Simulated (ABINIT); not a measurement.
# Vibrational modes of Sr₃SnO

Sr₃SnO, cubic, space group Pm3̄m (No. 221). The arrows show how the atoms move in three of the vibrations at the zone centre; half a period later all arrows turn round. Modes computed with LDA in ABINIT (a plane-wave cutoff of 980 eV and 6 × 6 × 6 k-points), at the computed lattice constants.

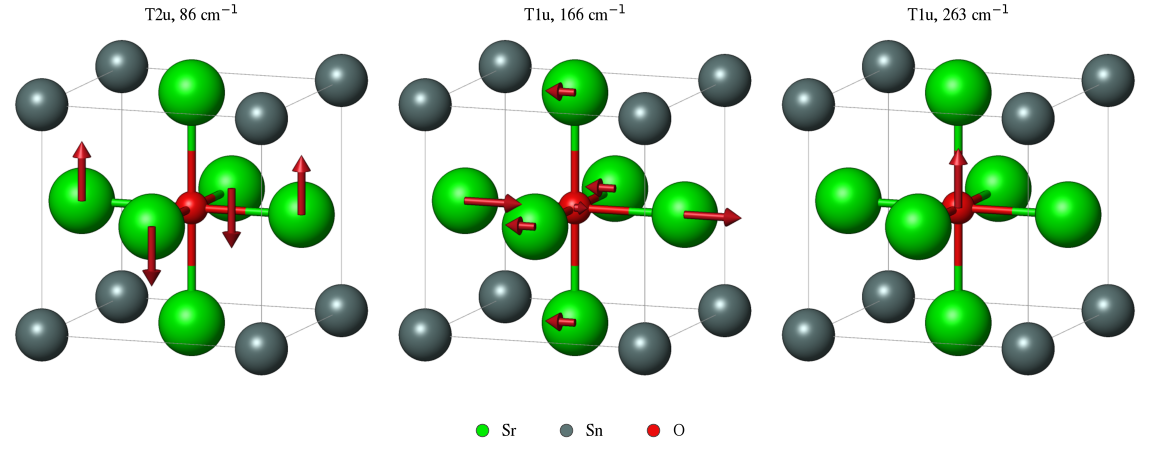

The T2u mode at 86 cm⁻¹ is threefold, so the motion can also point elsewhere; in it the Sn atom and the O atom stay at rest and the Sr atoms move. The T1u mode at 166 cm⁻¹ is threefold, so the motion can also point elsewhere; in it only Sr and O atoms move. The T1u mode at 263 cm⁻¹ is threefold, so the motion can also point elsewhere; in it O has 95 % of the kinetic energy.

Wall times in the study that this comes from, which may hold more runs than are used here (ABINIT, LDA, Sr3SnO, 5 atoms, k-mesh 6×6×6, cutoff 36 Ha), on shared hosts:

| run | hardware | wall time |
| --- | --- | --- |
| single point | 16 MPI ranks of Arm Neoverse N1 | 75 s |
| zone-centre linear response | 16 MPI ranks of Arm Neoverse N1 | 6 min |
| zone-centre analysis | 1 thread of Arm Neoverse N1 | 0.56 s |

Each time is that of one step. Some steps read the files of earlier runs, which need not all be listed here.
